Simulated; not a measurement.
# Sensitivity of the G0W0 gap of NaCl (Halite)

A base run on NaCl (Halite), then changed inputs.

Main program and level: unnamed code; G0W0 on PBE, plane waves, PAW; PAW set soft_1.

## 1. Set-up

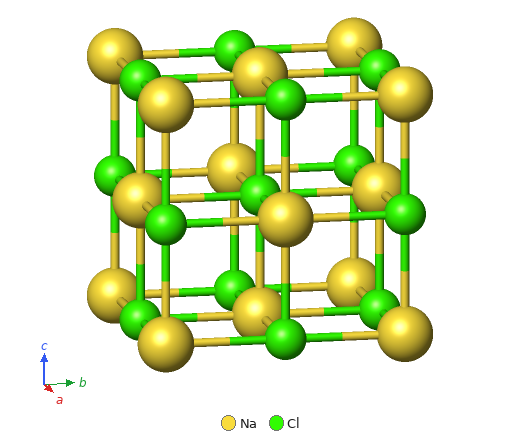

The cell as given, slightly off an axis (sodium yellow, chlorine green). This picture shows the conventional cell, with its axes. Some periodic images of atoms are drawn too.

The cell and positions come from the Crystallography Open Database and are kept as given unless a step says otherwise.

## 2. The base run: 6×6×6 mesh, 101 empty bands, screening to 100 eV, PAW set soft_1 files

Now the one-shot GW correction: screening in the RPA, then the self-energy of the levels asked for. This step takes PAW set soft_1 files.

Contents of input.yaml:

```yaml
crystal:
  lattice:
    - [0.0, 2.82005, 2.82005]
    - [2.82005, 0.0, 2.82005]
    - [2.82005, 2.82005, 0.0]
  atoms:
    - { symbol: Na, position: [0.0, 0.0, 0.0] }
    - { symbol: Cl, position: [0.5, 0.5, 0.5] }
kpoints:
  mp_grid: { grid: [6, 6, 6] }
hamiltonian:
  xc: pbe
  pseudopotentials: { kind: paw, paw: { folder: soft_1 } }
scf:
  occupations: { method: fixed }
gw:
  n_empty_bands: 101
  ecut_chi: 100
  qp_bands: [v2, c2]
  qp_kpoints: band_edges
  screening: { model: contour_deformation }
```

Command:

```
$ dft run input.yaml --threads 2 --pin off --max-ram 73728MiB --backend cuda --events-out ev --progress --plain --runs-dir out --devices 1 --max-vram 13GiB
```

Numbers of over 12 decimals in the logs are rounded to 6 here.

The program printed:

```text
GPUs: using 1 of 1 available (devices: 1).
Engine: dft, x86_64-unknown-linux-gnu
Pseudopotentials: kind: paw
Pseudopotential: Na, paw, valence charge 9, recommended cutoff 420 eV (normal), soft_1/Na.paw
Pseudopotential: Cl, paw, valence charge 7, recommended cutoff 420 eV (normal), soft_1/Cl.paw
Functional definition: PBE
  parameter kappa = 0.804
  parameter beta = 0.066725
  exchange = pbe_x(kappa = kappa, mu = beta*pi^2/3)
  correlation = pbe_c(beta = beta)
device memory: the entry about to start is reckoned to put 0.4 GiB on a device that reports 56.8 GiB free (of which the cap on the GPU budget leaves the run 13.0 GiB)
GPU FFT provider: cuFFT
GPU libraries: cuBLAS 13.8.2, cuFFT 12.4.0, cuSOLVER 12.3.4
Crystal: 2 atoms, lattice volume = 44.854 Å³
Basis set: ecut = 420 eV, 893 PW (Γ)
Bands: 12, of which v1, the nominal top of the filled ones, is band 8 counted from 1 (7 counted from 0)
Symmetry: 48 space group operations
Space group: Fm-3m (ITA 225), of the structure as read, at distance tolerance 3.6e-5 Å
k-points: 16 of 216
Non-local potential: Na, projectors of the file, l = 0: 3, l = 1: 2, l = 2: 1
Non-local potential: Cl, projectors of the file, l = 0: 2, l = 1: 2, l = 2: 1
PAW form: soft (Blöchl's): semilocal exchange-correlation on the pseudo side does not see the compensation charge
PAW one-centre angular grid: Na, 110 points (default); XC on 64 Gauss nodes
PAW one-centre angular grid: Cl, 110 points (default); XC on 64 Gauss nodes
Initial density: superposition of atomic densities (chi_scale 0.1, normalization cell, long waves kept (reshape's long-wave potential 0.00 eV rms))
Initial wavefunctions: pseudopotential atomic-orbital guess
GPU buffer pool allocated for 19683 grid points (all kernels)
GPU transforms: local potential and band sums: pruned to the plane-wave sphere, on 25×27×27
Functional: x = pbe(κ = 0.804, μ = 0.219515), c = pbe(β = 0.066725)
SCF iter   1: F=—  HF=-2570.519448 eV  |F-HF|=—  |Δ(HF+E_count)|=         —  Δρ=7.36e-2  dr2=1.94e0  ethr=3.10e-3  ⟨swp⟩=4.6  Hψ=1123  notcnv=0  defer=28
preconditioner: auto → none  [insulator: Δε(μ)=3.965 eV  Ē_g=12.726 eV  n_scr=14 (ndim 8)  ℏωp=15.7 eV  f_vac=0.000  ε∞_Penn≈2.5]
SCF iter   2: F=—  HF=-2569.577050 eV  |F-HF|=—  |Δ(HF+E_count)|=   9.42e-1  Δρ=1.47e-2  dr2=1.15e-1  ethr=3.10e-3  ⟨swp⟩=3.0  Hψ=559  notcnv=0  defer=18
SCF iter   3: F=—  HF=-2569.551955 eV  |F-HF|=—  |Δ(HF+E_count)|=   2.51e-2  Δρ=5.42e-3  dr2=1.21e-2  ethr=7.16e-4  ⟨swp⟩=3.0  Hψ=339  notcnv=0  defer=30
SCF iter   4: F=—  HF=-2569.552780 eV  |F-HF|=—  |Δ(HF+E_count)|=   8.24e-4  Δρ=1.26e-3  dr2=1.07e-3  ethr=7.57e-5  ⟨swp⟩=2.8  Hψ=374  notcnv=0  defer=30
[...]
E_nonlocal   = 309.502332
  E_hartree    = 566.740180
  E_xc         = -145.559367
  E_vxc        = -165.451939  (∫ρ·V_xc dr)
  E_paw        = -952.465275  (= ΣΔE_a)
  E_vpaw       = -101.508853  (= ΣTr[D̂ρ^β])
  E_aug_tail   = 0.000100  (compensation charges beyond the density's cutoff)
  E_ewald      = -936.137051
  E_smearing   = -0.000000  (= −TS)
  E_closure    = -0.000000  (closes the sum)
  Σ components = -2569.553062   (vs F -2569.553062, Δ=0.00e0)
--- Band table (eV; the first three rows and the last of 16) ---
  k-point 0: bands = [... 4 lower, -11.6113, 1.0454, 1.0454, 1.0454, 6.1533, 12.0787, 12.0787, 12.0787]
  k-point 1: bands = [... 4 lower, -11.5314, 0.4461, 0.9766, 0.9766, 6.9654, 11.3201, 12.3548, 12.3548]
  k-point 2: bands = [... 4 lower, -11.3647, -0.4825, 0.8454, 0.8454, 8.0853, 11.1060, 12.1612, 12.1612]
  k-point 15: bands = [... 4 lower, -11.2172, -0.3872, 0.1367, 0.3322, 9.4045, 9.9091, 11.5288, 13.0588]
--- G₀W₀: contour deformation, 6 samples at zero and on the imaginary axis and 3 off it, 216 q-points, 101 empty bands' worth ---
  eigenvalues of the whole cell's RPA ε∞ on this k-mesh (on a slab, of 1 + 4πα/V) = 2.3374, 2.3374, 2.3374; static W/v taken at q = 0 is 0.427819
  bands read: the sum over 109 bands ends inside a degenerate multiplet in 4 slots, whose members it reads at an even weight; the widest, k=0: bands 109 to 111 (counted from 1) at 1/3 each
  gw.qp_kpoints: band_edges: 13 of 16 stored k-points solved, in 1 pass; an edge of the gap read off the rows below is read off those points alone
    valence top: of the k-points left out ik 10 came nearest to being solved in a further pass, in band 8 (counted from 1, as in the quasiparticle table): it holds the edge there only if its correction is more favourable than any solved in that band by at least 0.517 eV; those differ by 0.118 eV
    conduction bottom: of the k-points left out ik 10 came nearest to being solved in a further pass, in band 9 (counted from 1, as in the quasiparticle table): it holds the edge there only if its correction is more favourable than any solved in that band by at least 2.856 eV; those differ by 0.335 eV
    ik  band        ε_KS         Σx   Σc(E_QP)       V_xc       Z   E_QP_lin       E_QP  E_QP is
     0     7      1.0454   -21.1175     2.5314   -16.7843  0.8006    -0.7936    -0.7565  root
     0     8      1.0454   -21.1175     2.5314   -16.7843  0.8006    -0.7936    -0.7565  root
     0     9      6.1533    -5.2715    -3.1018    -9.2288  0.8602     7.0140     7.0088  root
     0    10     12.0787    -3.6819    -3.5194    -8.4549  0.8455    13.3485    13.3322  root
     1     7      0.9766   -21.0224     2.5466   -16.6590  0.8002    -0.8784    -0.8402  root
     1     8      0.9766   -21.0224     2.5466   -16.6590  0.8002    -0.8784    -0.8402  root
     1     9      6.9654    -5.8813    -3.1417    -9.9473  0.8546     7.8962     7.8898  root
     1    10     11.3201    -3.7296    -3.4507    -8.2871  0.8456    12.4394    12.4269  root
[...]
13     7      0.3035   -20.2016     2.6730   -15.5864  0.7976    -1.6878    -1.6387  root
    13     8      0.6234   -20.5772     2.6149   -16.0774  0.7986    -1.3053    -1.2615  root
    13     9      9.4006    -5.8862    -3.4216   -10.4726  0.8445    10.5782    10.5654  root
    13    10     10.2021    -4.0071    -3.3019    -8.3234  0.8487    11.2260    11.2165  root
[key lines of the parts left out:]
SCF converged after 7 iterations
Free energy (F): -2569.553062 eV
Fermi energy:    1.045392 eV
```

Wall time 12 s (1 × NVIDIA H100 80GB HBM3 (shared by 6 runs) with 2 threads of AMD EPYC 7R13 (Zen 3), shared host); peak memory 1.1 GiB; 15 s of CPU time.

Reading the cycles: dr2 is the Hartree energy of the density residual (eV), the measure of convergence; HF is the Harris–Foulkes estimate of the energy, which meets the free energy F at convergence.

This step gave:

| Property | Result |
| --- | --- |
| bands summed | 109 |
| RPA ε∞ on this mesh (eigenvalues) | 2.337, 2.337, 2.337 |
| plane waves in the screening matrix | 113 |
| q-points in the mesh | 216 |
| G0W0 gap on the mesh | 7.765 eV |
| k of the valence top | 0, 0, 0 |
| k of the conduction bottom | 0, 0, 0 |
| starting gap on the mesh | 5.108 eV |
| Z at the valence top | 0.8006 |
| Z at the conduction bottom | 0.8602 |
| least direct G0W0 gap on the computed points | 7.765 eV |

The gap on the mesh goes from 5.11 eV to 7.77 eV, a correction of +2.66 eV. Between the two edge states, bare exchange in place of the xc potential would open the gap by 8.29 eV, and correlation takes back 5.63 eV.

## 3. Variant: potentials

Other atomic data (norm-conserving) test the pseudisation: the cutoff goes from 420 to 1197.3 eV, with the same valence electrons.

This step: G0W0 on PBE, plane waves, norm-conserving pseudopotentials.

Edit input.yaml of step 2 so:

```diff
@@ -12,3 +12,3 @@
   xc: pbe
-  pseudopotentials: { kind: paw, paw: { folder: soft_1 } }
+  pseudopotentials: { kind: nc }
 scf:
```

The program printed:

```text
GPUs: using 1 of 1 available (devices: 1).
[...]
GPU FFT provider: cuFFT
GPU libraries: cuBLAS 13.8.2, cuFFT 12.4.0, cuSOLVER 12.3.4
Crystal: 2 atoms, lattice volume = 44.854 Å³
Basis set: ecut = 1197.300995 eV, 4279 PW (Γ)
Bands: 12, of which v1, the nominal top of the filled ones, is band 8 counted from 1 (7 counted from 0)
[... 1 set-up line as in the run before ...]
[...]
k-points: 16 of 216
[...]
GPU buffer pool allocated for 110592 grid points (all kernels)
[...]
SCF iter   1: F=—  HF=-1694.938207 eV  |F-HF|=—  |Δ(HF+E_count)|=         —  Δρ=8.56e-2  dr2=2.20e0  ethr=3.10e-3  ⟨swp⟩=5.0  Hψ=1047  notcnv=0  defer=19
[...]
SCF iter   7: F=-1693.813583 eV  HF=-1693.813583 eV  |F-HF|=2.06e-9  |Δ(HF+E_count)|=   1.20e-7  Δρ=4.37e-6  dr2=4.25e-9  ethr=6.25e-10  ⟨swp⟩=7.1  Hψ=1082  notcnv=0
SCF 1 converged in 7 iterations: F = -1693.813583 eV  dr2 = 4.25e-9
[...]
0     7      1.0587   -21.1223     2.5382   -16.7894  0.8009    -0.7728    -0.7360  root
     0     8      1.0587   -21.1223     2.5382   -16.7894  0.8009    -0.7728    -0.7360  root
     0     9      6.1678    -5.2574    -3.1141    -9.2184  0.8604     7.0196     7.0146  root
     0    10     12.0975    -3.6833    -3.5340    -8.4570  0.8457    13.3531    13.3372  root
     1     7      0.9899   -21.0270     2.5533   -16.6639  0.8005    -0.8578    -0.8199  root
     1     8      0.9899   -21.0270     2.5533   -16.6639  0.8005    -0.8578    -0.8199  root
     1     9      6.9799    -5.8684    -3.1519    -9.9377  0.8549     7.9035     7.8972  root
     1    10     11.3389    -3.7301    -3.4620    -8.2875  0.8458    12.4465    12.4342  root
[...]
13     7      0.3175   -20.2077     2.6783   -15.5930  0.7979    -1.6675    -1.6188  root
    13     8      0.6370   -20.5820     2.6208   -16.0826  0.7989    -1.2850    -1.2416  root
    13     9      9.4163    -5.8754    -3.4337   -10.4623  0.8448    10.5819    10.5695  root
    13    10     10.2199    -4.0067    -3.3103    -8.3225  0.8489    11.2347    11.2254  root
[key lines of the parts left out:]
SCF converged after 7 iterations
Free energy (F): -1693.813583 eV
Fermi energy:    1.058699 eV
```

It took 25 s on 1 × NVIDIA H100 80GB HBM3 (shared by 6 runs) with 2 threads; peak memory 1.2 GiB; 35 s of CPU time.

The G0W0 gap on the mesh is 7.751 eV.

Against the base:

```
setting            base          variant
  files  PAW set soft_1  norm-conserving
```

```
                                    quantity  variant   base
                    starting gap on the mesh    5.109  5.108
                        G0W0 gap on the mesh    7.751  7.765
least direct G0W0 gap on the computed points    7.751  7.765
                        Z at the valence top    0.801  0.801
                  Z at the conduction bottom    0.860  0.860
```

## 4. Variant: potentials

This step: G0W0 on PBE, plane waves, PAW.

Edit input.yaml of step 3 so:

```diff
@@ -12,3 +12,3 @@
   xc: pbe
-  pseudopotentials: { kind: nc }
+  pseudopotentials: { kind: paw, source: dft }
 scf:
```

The program printed:

```text
GPUs: using 1 of 1 available (devices: 1).
[...]
GPU FFT provider: cuFFT
GPU libraries: cuBLAS 13.8.2, cuFFT 12.4.0, cuSOLVER 12.3.4
Crystal: 2 atoms, lattice volume = 44.854 Å³
Basis set: ecut = 700 eV, 1917 PW (Γ)
Bands: 12, of which v1, the nominal top of the filled ones, is band 8 counted from 1 (7 counted from 0)
[... 1 set-up line as in the run before ...]
[...]
k-points: 16 of 216
[...]
GPU buffer pool allocated for 64000 grid points (all kernels)
[...]
SCF iter   1: F=—  HF=-2570.940215 eV  |F-HF|=—  |Δ(HF+E_count)|=         —  Δρ=1.10e-1  dr2=3.23e0  ethr=3.10e-3  ⟨swp⟩=5.0  Hψ=1034  notcnv=0  defer=18
[...]
SCF iter   7: F=-2569.420609 eV  HF=-2569.420609 eV  |F-HF|=3.97e-10  |Δ(HF+E_count)|=   1.13e-7  Δρ=1.86e-6  dr2=1.19e-9  ethr=6.25e-10  ⟨swp⟩=5.9  Hψ=984  notcnv=0
SCF 1 converged in 7 iterations: F = -2569.420609 eV  dr2 = 1.19e-9
[...]
0     7      0.9828   -21.1181     2.5406   -16.7846  0.8009    -0.8468    -0.8101  root
     0     8      0.9828   -21.1181     2.5406   -16.7846  0.8009    -0.8468    -0.8101  root
     0     9      6.0913    -5.2505    -3.1170    -9.2133  0.8604     6.9422     6.9372  root
     0    10     12.0184    -3.6871    -3.5345    -8.4583  0.8456    13.2709    13.2551  root
     1     7      0.9139   -21.0228     2.5556   -16.6591  0.8005    -0.9319    -0.8941  root
     1     8      0.9139   -21.0228     2.5556   -16.6591  0.8005    -0.9319    -0.8941  root
     1     9      6.9037    -5.8620    -3.1541    -9.9330  0.8548     7.8268     7.8205  root
     1    10     11.2602    -3.7323    -3.4624    -8.2880  0.8458    12.3657    12.3535  root
[...]
13     7      0.2411   -20.2052     2.6805   -15.5898  0.7979    -1.7423    -1.6938  root
    13     8      0.5607   -20.5786     2.6231   -16.0784  0.7990    -1.3597    -1.3164  root
    13     9      9.3399    -5.8723    -3.4350   -10.4601  0.8448    10.5051    10.4927  root
    13    10     10.1417    -4.0069    -3.3104    -8.3215  0.8489    11.1552    11.1459  root
[key lines of the parts left out:]
SCF converged after 7 iterations
Free energy (F): -2569.420609 eV
Fermi energy:    0.982760 eV
```

Elapsed: 16 s, on 1 × NVIDIA H100 80GB HBM3 (shared by 6 runs) with 2 threads; peak memory 1.1 GiB.

The G0W0 gap on the mesh is 7.747 eV.

Against the base:

```
setting            base   variant
  files  PAW set soft_1  hard PAW
```

```
                                    quantity  variant   base
                    starting gap on the mesh    5.109  5.108
                        G0W0 gap on the mesh    7.747  7.765
least direct G0W0 gap on the computed points    7.747  7.765
                        Z at the valence top    0.801  0.801
                  Z at the conduction bottom    0.860  0.860
```

## 5. Variant: frequency model

A plasmon pole stands in for the full frequency dependence of the screening; this run shows what that costs in accuracy.

This step: G0W0 on PBE, plane waves, PAW; PAW set soft_1.

input.yaml, the sections that differ from step 4:

```yaml
hamiltonian:
  xc: pbe
  pseudopotentials: { kind: paw, paw: { folder: soft_1 } }
gw:
  n_empty_bands: 101
  ecut_chi: 100
  qp_bands: [v2, c2]
  qp_kpoints: band_edges
  screening: { model: godby_needs }
# crystal, kpoints, scf: as in step 4
```

The program printed:

```text
GPUs: using 1 of 1 available (devices: 1).
[...]
GPU FFT provider: cuFFT
GPU libraries: cuBLAS 13.8.2, cuFFT 12.4.0, cuSOLVER 12.3.4
Crystal: 2 atoms, lattice volume = 44.854 Å³
Basis set: ecut = 420 eV, 893 PW (Γ)
Bands: 12, of which v1, the nominal top of the filled ones, is band 8 counted from 1 (7 counted from 0)
[... 1 set-up line as in the run before ...]
[...]
k-points: 16 of 216
[...]
GPU buffer pool allocated for 19683 grid points (all kernels)
[...]
SCF iter   1: F=—  HF=-2570.519448 eV  |F-HF|=—  |Δ(HF+E_count)|=         —  Δρ=7.36e-2  dr2=1.94e0  ethr=3.10e-3  ⟨swp⟩=4.6  Hψ=1123  notcnv=0  defer=28
[...]
SCF iter   7: F=-2569.553062 eV  HF=-2569.553062 eV  |F-HF|=3.03e-9  |Δ(HF+E_count)|=   1.38e-7  Δρ=2.85e-6  dr2=1.48e-9  ethr=6.25e-10  ⟨swp⟩=6.7  Hψ=991  notcnv=0
SCF 1 converged in 7 iterations: F = -2569.553062 eV  dr2 = 1.48e-9
[...]
G₀W₀ screening: q 1/16
[...]
0     7      1.0454   -21.1175     2.5249   -16.7843  0.8133    -0.7859    -0.7630  root
     0     8      1.0454   -21.1175     2.5249   -16.7843  0.8133    -0.7859    -0.7630  root
     0     9      6.1533    -5.2715    -3.0954    -9.2288  0.8657     7.0190     7.0153  root
     0    10     12.0787    -3.6819    -3.4778    -8.4549  0.8573    13.3822    13.3739  root
     1     7      0.9766   -21.0224     2.5383   -16.6590  0.8132    -0.8722    -0.8485  root
     1     8      0.9766   -21.0224     2.5383   -16.6590  0.8132    -0.8722    -0.8485  root
     1     9      6.9654    -5.8813    -3.1296    -9.9473  0.8610     7.9064     7.9019  root
     1    10     11.3201    -3.7296    -3.4169    -8.2871  0.8583    12.4686    12.4607  root
[...]
13     7      0.3035   -20.2016     2.6397   -15.5864  0.8129    -1.6990    -1.6720  root
    13     8      0.6234   -20.5772     2.5931   -16.0774  0.8128    -1.3075    -1.2832  root
    13     9      9.4006    -5.8862    -3.3918   -10.4726  0.8543    10.6037    10.5953  root
    13    10     10.2021    -4.0071    -3.2789    -8.3234  0.8594    11.2460    11.2395  root
[key lines of the parts left out:]
SCF converged after 7 iterations
Free energy (F): -2569.553062 eV
Fermi energy:    1.045392 eV
```

The job ended after 15 s (1 × NVIDIA H100 80GB HBM3 (shared by 6 runs) with 2 threads; peak memory 1.1 GiB).

The G0W0 gap on the mesh is 7.778 eV.

Against the base:

```
        setting                 base       variant
frequency model  contour deformation  plasmon pole
```

```
                                    quantity  variant   base
                    starting gap on the mesh    5.108  5.108
                        G0W0 gap on the mesh    7.778  7.765
least direct G0W0 gap on the computed points    7.778  7.765
                        Z at the valence top    0.813  0.801
                  Z at the conduction bottom    0.866  0.860
```

## 6. Results

* base: 7.77 eV, 12 s
* potentials: 7.75 eV, 25 s
* potentials: 7.75 eV, 16 s
* frequency model: 7.78 eV, 15 s

What this shows: Potentials: the gap moves by −0.01 eV and the time by a factor of 2.1 (the plane-wave cutoff goes from 420 to 1197.3 eV). Potentials: the gap moves by −0.02 eV (the plane-wave cutoff goes from 420 to 700 eV). Frequency model: the gap moves by +0.01 eV. All runs here use a coarse mesh and modest cutoffs; they test settings and are not final values.

[Paths, hosts, dates, memory and timing lines, banners, echoed tables and standing remarks are left out of the program output.]

[Logs are printed without paths, hosts, clocks, repeated set-up lines and the standing remarks that a program may print on its own settings, such as how far it seeks lower states.]

[Runs of the session that timed out or met a known fault of the program may be left out.]

[Cells called generated may have been cut or substituted from an entry of the Crystallography Open Database or the Materials Project.]

[Hosts, paths, dates, database ids (printed as entryN), source tags and the programs' standing remarks are cut or masked in the printed files.]
